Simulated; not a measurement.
# C₂H₅FGeO: reading failed and doubtful runs

3 inputs were typed for C₂H₅FGeO. Each is run as it stands; the log then has to tell whether the result can be used.

Program: an electronic-structure code, Gaussian basis. Level of theory: the settings change from run to run. These are calculated values, not measurements.

## (1) The molecule

The structure was relaxed beforehand with PBE0-D4/def2-TZVP.

10 atoms, charge 0, spin multiplicity 1.

Atoms are counted from 1 here; the program's logs count them from 0.

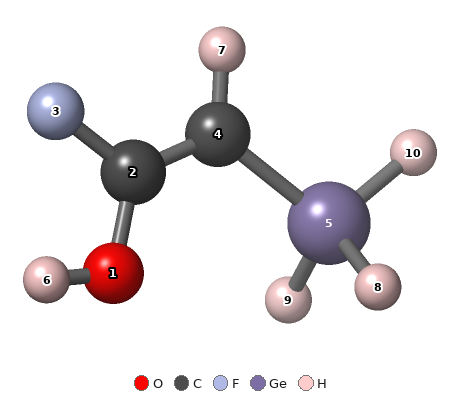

The geometry (oxygen red, carbon dark grey, fluorine light blue, germanium purple, hydrogen pink); atoms are numbered from 1 in the order of the file.

## (2) Input 1

in.yaml reads:

```yaml
crystal:
  periodic: [false, false, false]
  atoms:
    - {symbol: O, position_ang: [-1.247759, 0.826214, 1.041414]}
    - {symbol: C, position_ang: [0.058397, 0.572977, 1.134963]}
    - {symbol: F, position_ang: [0.563773, 1.050845, 2.279023]}
    - {symbol: C, position_ang: [0.790912, -0.063434, 0.236417]}
    - {symbol: Ge, position_ang: [0.045746, -0.744943, -1.406214]}
    - {symbol: H, position_ang: [-1.536808, 1.302506, 1.826735]}
    - {symbol: H, position_ang: [-1.055211, -1.781857, -1.125981]}
    - {symbol: H, position_ang: [-1.055211, -1.781857, -1.125981]}
    - {symbol: H, position_ang: [-0.556605, 0.389233, -2.252730]}
    - {symbol: H, position_ang: [1.180280, -1.415571, -2.196223]}
basis:
  gaussian: {orbitals: pcseg-2}
magnetization: {spin_polarized: true, initial_magnetization: 2}
hamiltonian: {xc: {name: B97}}
```

Started as:

```sh
$ dft run in.yaml --threads 4 --pin off --events-out ev --progress --plain --max-ram 10444MiB
```

Log:

```text
Error: two nuclei lie on one point
```

Wall time 0.05 s (4 threads of Arm Neoverse N1, shared host).

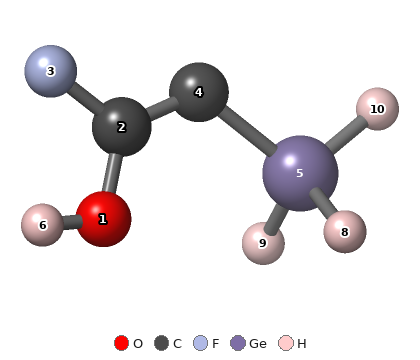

The geometry of this input.

What is wrong: Refused before any calculation. One atom was put on top of another. The shortest distance is 0.00 Å (H7–H8), against 0.96 Å in the relaxed molecule. It also asks for charge 0 and multiplicity 3, another species or state than the molecule above. Fix: restore the atom's position, and set charge and spin to those of the species named.

## (3) Input 2

in.yaml reads:

```yaml
crystal:
  periodic: [false, false, false]
  atoms:
    - {symbol: O, position_ang: [-1.283889, 0.815299, 1.087584]}
    - {symbol: C, position_ang: [0.033816, 0.585880, 1.171277]}
    - {symbol: F, position_ang: [0.530383, 1.033361, 2.239554]}
    - {symbol: C, position_ang: [0.693161, -0.046460, 0.258292]}
    - {symbol: Ge, position_ang: [0.082950, -0.774948, -1.381085]}
    - {symbol: H, position_ang: [-1.509585, 1.341787, 1.914848]}
    - {symbol: H, position_ang: [1.873653, -0.184981, 0.413249]}
    - {symbol: H, position_ang: [-1.053317, -1.831466, -1.119350]}
    - {symbol: H, position_ang: [-0.526733, 0.382667, -2.271029]}
    - {symbol: H, position_ang: [1.139326, -1.424170, -2.226671]}
basis:
  gaussian: {orbitals: STO-3G, final_grid: {core_spheres: 20, valence_spheres: 16, degree: 47}}
total_charge: -1
magnetization: {spin_polarized: true, initial_magnetization: 2}
hamiltonian: {xc: {name: wB97X}}
```

Same command.

Log:

```text
Error: a molecule whose nuclei and cores have a total charge of 66 cannot have a net charge of -1 together with 2 unpaired electrons
```

Run time: 0.05 s. Hardware: 4 threads of Arm Neoverse N1, shared host.

Diagnosis: Refused before any calculation. The number of unpaired electrons doesn't fit the electron count. Its coordinates are also moved off the relaxed structure. Cure: make charge and initial_magnetization agree: an even electron count takes an even number of unpaired electrons.

## (4) Input 3

in.yaml reads:

```yaml
crystal:
  periodic: [false, false, false]
  atoms:
    - {symbol: O, position_ang: [-1.247759, 0.826214, 1.041414]}
    - {symbol: C, position_ang: [0.058397, 0.572977, 1.134963]}
    - {symbol: F, position_ang: [0.563773, 1.050845, 2.279023]}
    - {symbol: C, position_ang: [0.790912, -0.063434, 0.236417]}
    - {symbol: Ge, position_ang: [0.045746, -0.744943, -1.406214]}
    - {symbol: H, position_ang: [-1.536808, 1.302506, 1.826735]}
    - {symbol: H, position_ang: [1.840475, -0.187169, 0.465497]}
    - {symbol: H, position_ang: [-1.055211, -1.781857, -1.125981]}
    - {symbol: H, position_ang: [-0.556605, 0.389233, -2.252730]}
    - {symbol: H, position_ang: [1.180280, -1.415571, -2.196223]}
basis:
  gaussian: {orbitals: def2-SVP, final_grid: {core_spheres: 1, valence_spheres: 1, degree: 5}}
hamiltonian: {xc: {name: wB97M-V}}
output: {forces: true}
```

Same command.

Log (excerpt; [...] marks lines left out):

```text
Functional definition: wB97M-V
  name "wB97M-V"
  cite "Mardirossian & Head-Gordon, J. Chem. Phys. 144, 214110 (2016) doi:10.1063/1.4952647"
  cite "Becke, J. Chem. Phys. 107, 8554 (1997) doi:10.1063/1.475007"
  cite "Vydrov & Van Voorhis, J. Chem. Phys. 133, 244103 (2010) doi:10.1063/1.3521275"
  # Of w^i u^j: cxij and so on, Table III.
[...]
  gx(w, u) = 1 - cx + cx01*u + cx10*w
  gss(w, u) = css00 + css04*u^4 + css10*w + css20*w^2 + css43*w^4*u^3
  gos(w, u) = cos00 + cos10*w + (cos20 + cos21*u)*w^2 + (cos60 + cos61*u)*w^6
[...]
      + integral(e_c_pw_mod_opposite_spin*gos(b97_w_opposite, b97_u_opposite)) + vv10(b, c)
1124 factors; integrals over basis functions are off by at most 1.3e-3 eV
285 factors; integrals over basis functions are off by at most 6.0e-6 eV
[...]
Atom 0 at    -1.247759     0.826214     1.041414 Å, force     7.766864     0.703424     4.793723 eV/Å
Atom 1 at     0.058397     0.572977     1.134963 Å, force    -0.071858    -4.052637    -7.827196 eV/Å
Atom 2 at     0.563773     1.050845     2.279023 Å, force    -1.609385    -1.770810    -4.125971 eV/Å
Atom 3 at     0.790912    -0.063434     0.236417 Å, force    -7.240020     8.007768    12.182432 eV/Å
Atom 4 at     0.045746    -0.744943    -1.406214 Å, force     0.127121    -0.465207    -0.845684 eV/Å
Atom 5 at    -1.536808     1.302506     1.826735 Å, force     2.574833    -2.833063    -4.286799 eV/Å
Atom 6 at     1.840475    -0.187169     0.465497 Å, force    -1.131276     0.280893     0.037085 eV/Å
Atom 7 at    -1.055211    -1.781857    -1.125981 Å, force    -0.301397    -0.049987     0.153682 eV/Å
Atom 8 at    -0.556605     0.389233    -2.252730 Å, force    -0.229327     0.250176    -0.000112 eV/Å
Atom 9 at     1.180280    -1.415571    -2.196223 Å, force     0.114443    -0.070558    -0.081159 eV/Å
Dipole moment:    -0.123883     0.183118     0.296458 e Å
```

Run time: 9 s. Hardware: 4 threads of Arm Neoverse N1, shared host.

What is wrong: The run converged, but a converged run isn't a right one. The integration grid is far too coarse. Its energy carries the error of the grid. Cure: drop final_grid and take the default grid.

## (5) Summary

```tsv
input	level	ended	cause	time
1	B97/pcseg-2	refused	one atom was put on top of another	0.05 s
2	wB97X/STO-3G	refused	the number of unpaired electrons doesn't fit the electron count	0.05 s
3	wB97M-V/def2-SVP	converged	the integration grid is far too coarse	9 s
```

**Reading.** 2 refused, 1 converged. A refusal costs next to no computing time. The dangerous case is the input that converges on a wrong geometry, charge, spin, basis or grid: often only a look at the input shows it.
